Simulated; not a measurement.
# The band structure of InSe

InSe in the trigonal space group R3m, a = 4.000 Å and c = 25.320 Å. The bands below were computed with LDA (a plane-wave cutoff of 420 eV and 6 × 6 × 6 k-points). Dots are the computed points. Zero is the top of the valence band.

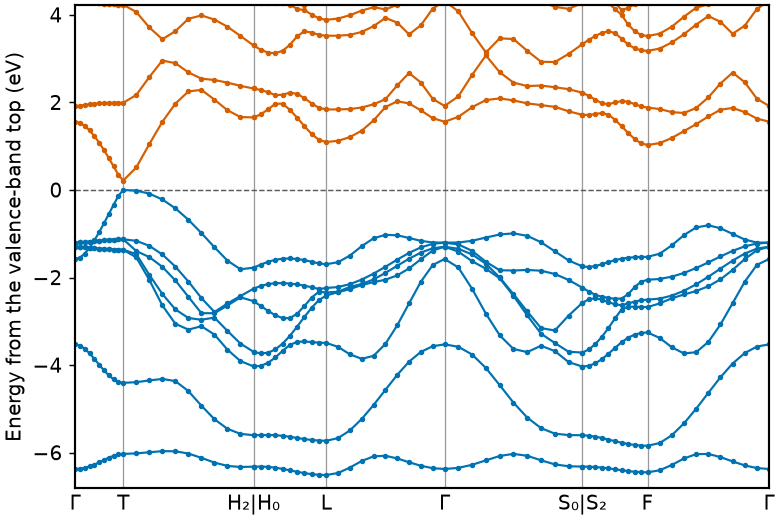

Both band edges lie at T on this path. The gap is 0.22 eV and direct on this path, to within 0.01 eV. The uppermost set of filled bands, seven in number, spans 6.5 eV on these lines. Spin–orbit coupling is left out; with In in the crystal it would split and shift some of these bands, gaps included.

| point | highest filled (eV) | lowest empty (eV) | difference (eV) |
| --- | --- | --- | --- |
| Γ | −1.20 | 1.56 | 2.76 |
| T | 0.00 | 0.22 | 0.22 |
| H₂ | −1.77 | 1.66 | 3.43 |
| H₀ | −1.77 | 1.66 | 3.43 |
| L | −1.70 | 1.10 | 2.79 |
| S₀ | −1.75 | 1.72 | 3.46 |
| S₂ | −1.75 | 1.72 | 3.46 |
| F | −1.53 | 1.03 | 2.55 |

Measured cost: 16 s on 1 × NVIDIA H100 80GB HBM3 (shared by up to 6 runs) with 3 threads of AMD EPYC 7R13 (Zen 3), shared host (SCF and bands, LDA, InSe, 4 atoms, k-mesh 6×6×6, cutoff 420 eV).
